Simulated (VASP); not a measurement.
# Electron bands of CdSe by LDA, PBE and r²SCAN

Cadmoselite (CdSe) in the hexagonal space group P6₃mc, with a = 4.299 Å and c = 7.015 Å. The same cell and path were run with LDA, PBE and r²SCAN in VASP. Each set has its zero at its own valence-band top.

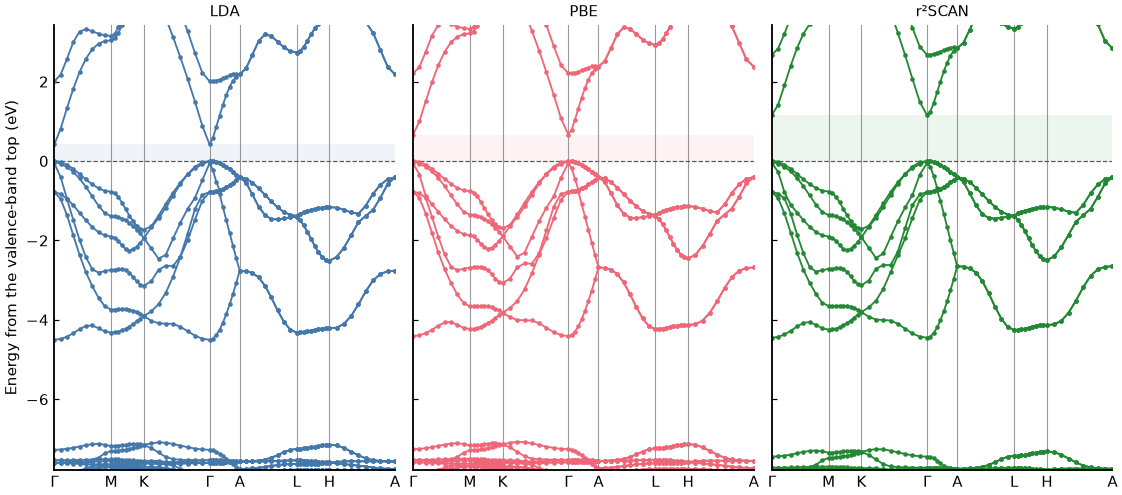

| functional | gap on the path (eV) | smallest vertical gap (eV) | valence top | conduction bottom |
| --- | --- | --- | --- | --- |
| LDA | 0.42 | 0.42 | Γ | Γ |
| PBE | 0.66 | 0.66 | Γ | Γ |
| r²SCAN | 1.15 | 1.15 | Γ | Γ |

r²SCAN gives the widest gap on this path, 1.15 eV, and LDA the narrowest, 0.42 eV: 0.73 eV apart. Both band edges stay at the same points. The run leaves out spin–orbit coupling, which splits some of these bands by up to a few tenths of an eV.

Unless a measurement is named, the values are calculated.

What the underlying runs cost (VASP, SCF and bands, CdSe, 4 atoms, k-mesh 6×6×4, cutoff 350 eV), all on 8 MPI ranks of Intel Xeon Platinum 8259CL at 2.50GHz (Skylake/Cascade Lake), shared host:

| level | wall time |
| --- | --- |
| LDA | 16 s |
| PBE | 19 s |
| r2SCAN | 62 s |
